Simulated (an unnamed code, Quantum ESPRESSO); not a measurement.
# LiBr (P6_3mc): modes at Γ and the response to a field

Aim: the zone-centre modes of LiBr (P6_3mc).

Main program and level: Quantum ESPRESSO 7.5; DFT LDA, scalar-relativistic, plane waves, JTH PAW pseudopotentials.

## (1) The starting structure

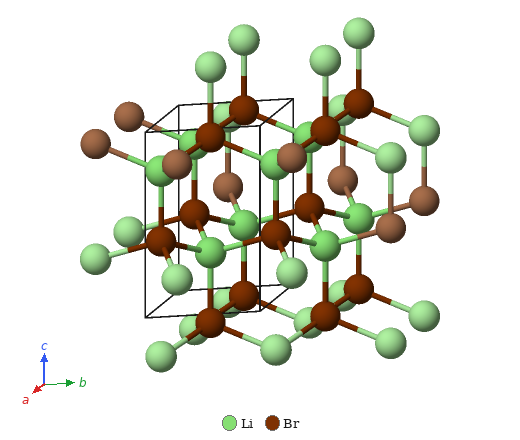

The cell as given, slightly off an axis (lithium green, bromine brown). 2×2×1 cells are drawn. Some periodic images of atoms are drawn too.

## (2) A first look

A cheap run with smearing and empty bands tells whether the crystal has a gap, which decides between fixed occupations and smearing later on.

Contents of probe.in:

```
&control
   calculation = 'scf'
   prefix = 'x'
   outdir = './tmp'
   pseudo_dir = './pseudo'
   tprnfor = .true.
   tstress = .true.
   verbosity = 'high'
/
&system
   ibrav = 4
   celldm(1) = 7.82322234
   celldm(3) = 1.61678746
   nat = 4
   ntyp = 2
   ecutwfc = 50.0
   ecutrho = 250.0
   occupations = 'smearing'
   smearing = 'gaussian'
   degauss = 0.01
/
&electrons
   conv_thr = 1.0d-07
   mixing_beta = 0.7
   electron_maxstep = 100
/
ATOMIC_SPECIES
 Li      6.9400  Li.upf
 Br     79.9040  Br.upf
ATOMIC_POSITIONS crystal
 Li     0.666666670   0.333333330   0.876875240
 Li     0.333333330   0.666666670   0.376875240
 Br     0.666666670   0.333333330   0.498122760
 Br     0.333333330   0.666666670   0.998122760
K_POINTS automatic
 6 6 4 0 0 0
```

Launch:

```bash
$ OMP_NUM_THREADS=1 mpirun -n 4 pw.x -nk 4 -in probe.in > probe.out
```

Output:

```text
[banners, grids, parts of the stress and lines that vanish by symmetry left out]
Program PWSCF v.7.5
     file Li.upf: wavefunction(s)  1S 2S 0S 2P 0P renormalized
     file Br.upf: wavefunction(s)  4S 0S 4P 0P renormalized
[...]
kinetic-energy cutoff     =      50.0000  Ry
     charge density cutoff     =     250.0000  Ry
     scf convergence threshold =      1.0E-07
[...]
Exchange-correlation= SLA PW NOGX NOGC
                           (   1   4   0   0   0   0   0)
[...]
12 Sym. Ops. (no inversion) found ( 6 have fractional translation)
[...]
(     0          1          0      )
                  (     0          0          1      )
[...]
(  0.0000000  1.0000000  0.0000000 )
                  (  0.0000000  0.0000000  1.0000000 )
[...]
(     0         -1          0      )       (  0.0000000 )
[...]
(     0          0          1      )
[...]
( -0.8660254 -0.5000000  0.0000000 )
                  (  0.0000000  0.0000000  1.0000000 )
[...]
number of k points=    21  Gaussian smearing, width (Ry)=  0.0100
[...]
End of self-consistent calculation
[...]
the Fermi energy is     3.7282 ev
!    total energy              =    -425.46605329 Ry
[...]
convergence has been achieved in   6 iterations
[...]
atom    1 type  1   force =     0.00000000    0.00000000   -0.00013081
     atom    2 type  1   force =     0.00000000    0.00000000   -0.00013081
     atom    3 type  2   force =     0.00000000    0.00000000    0.00013081
     atom    4 type  2   force =     0.00000000    0.00000000    0.00013081
[...]
Total force =     0.000262     Total SCF correction =     0.000023
[...]
total   stress  (Ry/bohr**3)                   (kbar)     P=      -16.42
[...]
XML data file, charge density, pseudopotentials, collected wavefunctions

   JOB DONE.
```

Run time: 4.7 s. Hardware: 4 MPI ranks of Arm Neoverse V2, shared host; 19 s of CPU time.

Numbers from this step:

| Quantity | Value |
| --- | --- |
| volume per atom | 24.84 Å³ |
| pressure | -1.642 GPa |
| gap on the k-mesh | 4.625 eV |

A gap of 4.6 eV opens on this mesh, so the crystal is taken as an insulator; the start stands at -1.6 GPa.

## (3) Relaxing the cell and atoms

The harmonic expansion starts where the forces on the atoms vanish, and stress shifts the frequencies, so cell and atoms are relaxed with tight thresholds.

Contents of relax.in:

```
&control
   calculation = 'vc-relax'
   prefix = 'x'
   outdir = './tmp'
   pseudo_dir = './pseudo'
   tprnfor = .true.
   tstress = .true.
   forc_conv_thr = 2.0d-05
   etot_conv_thr = 1.0d-07
   nstep = 40
/
&system
   ibrav = 4
   celldm(1) = 7.82322234
   celldm(3) = 1.61678746
   nat = 4
   ntyp = 2
   ecutwfc = 50.0
   ecutrho = 250.0
   occupations = 'fixed'
   nbnd = 12
/
&electrons
   conv_thr = 1.0d-11
   mixing_beta = 0.7
   electron_maxstep = 100
/
&ions
/
&cell
   press_conv_thr = 0.1
/
ATOMIC_SPECIES
 Li      6.9400  Li.upf
 Br     79.9040  Br.upf
ATOMIC_POSITIONS crystal
 Li     0.666666670   0.333333330   0.876875240
 Li     0.333333330   0.666666670   0.376875240
 Br     0.666666670   0.333333330   0.498122760
 Br     0.333333330   0.666666670   0.998122760
K_POINTS automatic
 6 6 4 0 0 0
```

Launch:

```bash
$ OMP_NUM_THREADS=1 mpirun -n 4 pw.x -nk 4 -in relax.in > relax.out
```

Output:

```text
[banners, grids, parts of the stress and lines that vanish by symmetry left out]
[banner, memory and clock lines left out]
Program PWSCF v.7.5

[...]
kinetic-energy cutoff     =      50.0000  Ry
     charge density cutoff     =     250.0000  Ry
     scf convergence threshold =      1.0E-11
[...]
energy convergence thresh.=      1.0E-07
     force convergence thresh. =      2.0E-05
     press convergence thresh. =      1.0E-01
     Exchange-correlation= SLA PW NOGX NOGC
                           (   1   4   0   0   0   0   0)
[...]
12 Sym. Ops. (no inversion) found ( 6 have fractional translation)
[...]
number of k points=    21
[...]
End of self-consistent calculation
[...]
highest occupied, lowest unoccupied level (ev):     0.0009    4.6253
!    total energy              =    -425.46605329 Ry
[...]
convergence has been achieved in   9 iterations
[...]
atom    1 type  1   force =     0.00000000   -0.00000000   -0.00013385
     atom    2 type  1   force =     0.00000000    0.00000000   -0.00013385
     atom    3 type  2   force =    -0.00000000   -0.00000000    0.00013385
     atom    4 type  2   force =    -0.00000000   -0.00000000    0.00013385
     Total force =     0.000268     Total SCF correction =     0.000000
[...]
total   stress  (Ry/bohr**3)                   (kbar)     P=      -16.35
[...]
number of bfgs steps    =   0
[...]
CELL_PARAMETERS (alat=  7.82322234)
[...]
ATOMIC_POSITIONS (crystal)
Li               0.6666666700        0.3333333300        0.8768646577
Li               0.3333333300        0.6666666700        0.3768646577
Br               0.6666666700        0.3333333300        0.4981333423
Br               0.3333333300        0.6666666700        0.9981333423
[...]
New effective cutoffs (rho, wfc):  251.19   50.28
[...]
End of self-consistent calculation
[...]
highest occupied, lowest unoccupied level (ev):     0.0594    4.7048
!    total energy              =    -425.46664517 Ry
[...]
convergence has been achieved in   8 iterations
[...]
atom    1 type  1   force =    -0.00000000    0.00000000   -0.00010793
     atom    2 type  1   force =     0.00000000   -0.00000000   -0.00010793
     atom    3 type  2   force =     0.00000000    0.00000000    0.00010793
     atom    4 type  2   force =    -0.00000000   -0.00000000    0.00010793
     Total force =     0.000216     Total SCF correction =     0.000000
[...]
total   stress  (Ry/bohr**3)                   (kbar)     P=      -14.84
[...]
number of bfgs steps    =   1
[...]
WARNING: bfgs curvature condition failed, Theta= 0.886
[...]
CELL_PARAMETERS (alat=  7.82322234)
[...]
ATOMIC_POSITIONS (crystal)
[...]
New effective cutoffs (rho, wfc):  253.33   50.72
[...]
End of self-consistent calculation
[...]
highest occupied, lowest unoccupied level (ev):     0.1485    4.8258
!    total energy              =    -425.46741570 Ry
[...]
convergence has been achieved in   9 iterations
[...]
atom    1 type  1   force =     0.00000000   -0.00000000   -0.00006371
     atom    2 type  1   force =     0.00000000   -0.00000000   -0.00006371
     atom    3 type  2   force =    -0.00000000    0.00000000    0.00006371
     atom    4 type  2   force =     0.00000000   -0.00000000    0.00006371
     Total force =     0.000127     Total SCF correction =     0.000000
[...]
total   stress  (Ry/bohr**3)                   (kbar)     P=       -0.18
[...]
number of bfgs steps    =  12
[...]
highest occupied, lowest unoccupied level (ev):     0.5895    5.3918
!    total energy              =    -425.46902611 Ry
[...]
convergence has been achieved in   6 iterations
[...]
Total force =     0.000217     Total SCF correction =     0.000000
[...]
total   stress  (Ry/bohr**3)                   (kbar)     P=       -0.06
[...]
number of bfgs steps    =  13
[...]
highest occupied, lowest unoccupied level (ev):     0.5918    5.3944
!    total energy              =    -425.46902624 Ry
[...]
convergence has been achieved in   6 iterations
[...]
Total force =     0.000178     Total SCF correction =     0.000000
[...]
total   stress  (Ry/bohr**3)                   (kbar)     P=       -0.00
[...]
number of bfgs steps    =  14
[...]
New effective cutoffs (rho, wfc):  265.23   53.21
[...]
highest occupied, lowest unoccupied level (ev):     0.5929    5.3964
!    total energy              =    -425.46902635 Ry
[...]
convergence has been achieved in   6 iterations
[...]
Total force =     0.000092     Total SCF correction =     0.000000
[...]
total   stress  (Ry/bohr**3)                   (kbar)     P=        0.05
[...]
number of bfgs steps    =  15
[...]
CELL_PARAMETERS (alat=  7.82322234)
[...]
ATOMIC_POSITIONS (crystal)
[...]
New effective cutoffs (rho, wfc):  265.23   53.21
[...]
End of self-consistent calculation
[...]
highest occupied, lowest unoccupied level (ev):     0.5924    5.3963
!    total energy              =    -425.46902639 Ry
[...]
convergence has been achieved in   5 iterations
[...]
atom    1 type  1   force =     0.00000000    0.00000000   -0.00001886
     atom    2 type  1   force =    -0.00000000    0.00000000   -0.00001886
     atom    3 type  2   force =    -0.00000000   -0.00000000    0.00001886
     atom    4 type  2   force =     0.00000000   -0.00000000    0.00001886
     Total force =     0.000038     Total SCF correction =     0.000000
[...]
total   stress  (Ry/bohr**3)                   (kbar)     P=        0.05
[...]
bfgs converged in  17 scf cycles and  16 bfgs steps
[...]
End of BFGS Geometry Optimization
     Final enthalpy           =    -425.4690263939 Ry
     File ./tmp/x.bfgs deleted, as requested
[...]
CELL_PARAMETERS (alat=  7.82322234)
[...]
ATOMIC_POSITIONS (crystal)
[...]
Br               0.6666666700        0.3333333300        0.4972150188
Br               0.3333333300        0.6666666700        0.9972150188
[...]
Final scf calculation at the relaxed structure.
[...]
kinetic-energy cutoff     =      50.0000  Ry
     charge density cutoff     =     250.0000  Ry
     scf convergence threshold =      1.1E-13
[...]
press convergence thresh. =      1.0E-01
     Exchange-correlation= SLA PW NOGX NOGC
                           (   1   4   0   0   0   0   0)
[...]
12 Sym. Ops. (no inversion) found ( 6 have fractional translation)
[...]
number of k points=    21
[...]
End of self-consistent calculation
[...]
highest occupied, lowest unoccupied level (ev):     0.5924    5.3963
!    total energy              =    -425.46872842 Ry
[...]
convergence has been achieved in  11 iterations
[...]
atom    1 type  1   force =    -0.00000000   -0.00000000   -0.00002011
     atom    2 type  1   force =    -0.00000000   -0.00000000   -0.00002011
     atom    3 type  2   force =    -0.00000000   -0.00000000    0.00002011
     atom    4 type  2   force =     0.00000000    0.00000000    0.00002011
     Total force =     0.000040     Total SCF correction =     0.000000
[...]
total   stress  (Ry/bohr**3)                   (kbar)     P=       -0.33
[...]
XML data file, charge density, pseudopotentials, collected wavefunctions
```

Elapsed: 63 s, on 4 MPI ranks; 4.2 min of CPU time.

Relaxation path:

```csv
step,energy less that of the first step (eV),largest force (eV/Å),pressure (GPa),volume (Å³)
1,0.0000,0.0034,-1.64,99.34
2,-0.0081,0.0028,-1.48,98.52
3,-0.0185,0.0016,-1.25,97.29
4,-0.0305,0.0004,-0.86,95.48
5,-0.0397,0.0042,-0.22,92.81
6,-0.0403,0.0055,0.01,91.92
7,-0.0403,0.0052,0.00,91.97
8,-0.0403,0.0047,-0.01,92.01
9,-0.0403,0.0039,-0.02,92.05
10,-0.0404,0.0026,-0.03,92.07
11,-0.0404,0.0011,-0.03,92.08
12,-0.0404,0.0005,-0.03,92.08
13,-0.0404,0.0024,-0.02,92.04
14,-0.0404,0.0028,-0.01,92.00
15,-0.0404,0.0023,0.00,91.97
16,-0.0405,0.0012,0.01,91.95
17,-0.0405,0.0005,0.01,91.96
18,-0.0364,0.0005,-0.03,91.96
```

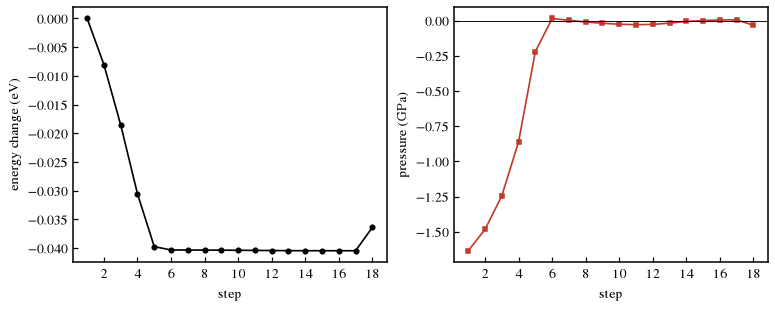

Energy and pressure along the relaxation.

| conventional cell, symmetrised | before | after | change |
| --- | --- | --- | --- |
| a (Å) | 4.140 | 4.047 | -2.3 % |
| b (Å) | 4.140 | 4.047 | -2.3 % |
| c (Å) | 6.693 | 6.484 | -3.1 % |
| volume (Å³/atom) | 24.84 | 22.99 | -7.4 % |

The relaxed structure:

```
Li Br
1.0
     4.04662    0.00000    0.00000
    -2.02331    3.50448    0.00000
     0.00000    0.00000    6.48431
Li Br
2 2
Cartesian
  2.0233 1.1682 5.6918
  0.0000 2.3363 2.4497
  2.0233 1.1682 3.2241
  0.0000 2.3363 6.4662
```

The last row of the table of steps is pw.x's closing run on a basis chosen anew for the final cell, so its energy can jump.

Numbers from this step:

```yaml
volume_per_atom: 22.99 Å³
pressure: -0.03300 GPa
gap_on_the_k_mesh: 4.804 eV
```

The volume changes by -7.4 % from the cell with which this run began.

## (4) Self-consistent run for the response

The response is built on this ground state, so it is converged far tighter than an energy would need. With a gap, occupations are fixed, which also allows the response to an electric field.

Contents of scf.in:

```
&control
   calculation = 'scf'
   prefix = 'x'
   outdir = './tmp'
   pseudo_dir = './pseudo'
   tprnfor = .true.
   tstress = .true.
/
&system
   ibrav = 4
   celldm(1) = 7.64701082
   celldm(3) = 1.6023993
   nat = 4
   ntyp = 2
   ecutwfc = 50.0
   ecutrho = 250.0
   occupations = 'fixed'
   nbnd = 12
/
&electrons
   conv_thr = 1.0d-12
   mixing_beta = 0.7
   electron_maxstep = 100
/
ATOMIC_SPECIES
 Li      6.9400  Li.upf
 Br     79.9040  Br.upf
ATOMIC_POSITIONS crystal
 Li     0.666666667   0.333333333   0.877782981
 Li     0.333333333   0.666666667   0.377782981
 Br     0.666666667   0.333333333   0.497215019
 Br     0.333333333   0.666666667   0.997215019
K_POINTS automatic
 6 6 4 0 0 0
```

Launch:

```bash
$ OMP_NUM_THREADS=1 mpirun -n 4 pw.x -nk 4 -in scf.in > scf.out
```

Output:

```text
[banners, grids, parts of the stress and lines that vanish by symmetry left out]
[banner, memory and clock lines left out]
Program PWSCF v.7.5

[...]
kinetic-energy cutoff     =      50.0000  Ry
     charge density cutoff     =     250.0000  Ry
     scf convergence threshold =      1.0E-12
[...]
Exchange-correlation= SLA PW NOGX NOGC
                           (   1   4   0   0   0   0   0)
[...]
12 Sym. Ops. (no inversion) found ( 6 have fractional translation)
[...]
number of k points=    21
[...]
End of self-consistent calculation
[...]
highest occupied, lowest unoccupied level (ev):     0.5924    5.3963
!    total energy              =    -425.46872842 Ry
[...]
convergence has been achieved in  10 iterations
[...]
atom    1 type  1   force =     0.00000000    0.00000000   -0.00002003
     atom    2 type  1   force =    -0.00000000   -0.00000000   -0.00002003
     atom    3 type  2   force =     0.00000000    0.00000000    0.00002003
     atom    4 type  2   force =    -0.00000000   -0.00000000    0.00002003
     Total force =     0.000040     Total SCF correction =     0.000000
[...]
total   stress  (Ry/bohr**3)                   (kbar)     P=       -0.33
[...]
XML data file, charge density, pseudopotentials, collected wavefunctions
```

The job ended after 5.7 s (4 MPI ranks).

The cell stands at -0.033 GPa, close enough for phonons.

(Part 1 of 3 ends here.)

[Host names and launcher messages were left out of these logs when they were recorded.]

[Logs are printed without paths, hosts, clocks, repeated set-up lines and the standing remarks that a program may print on its own settings, such as how far it seeks lower states.]

[Hosts, paths, dates, database ids (printed as entryN), source tags and the programs' standing remarks are cut or masked in the printed files.]
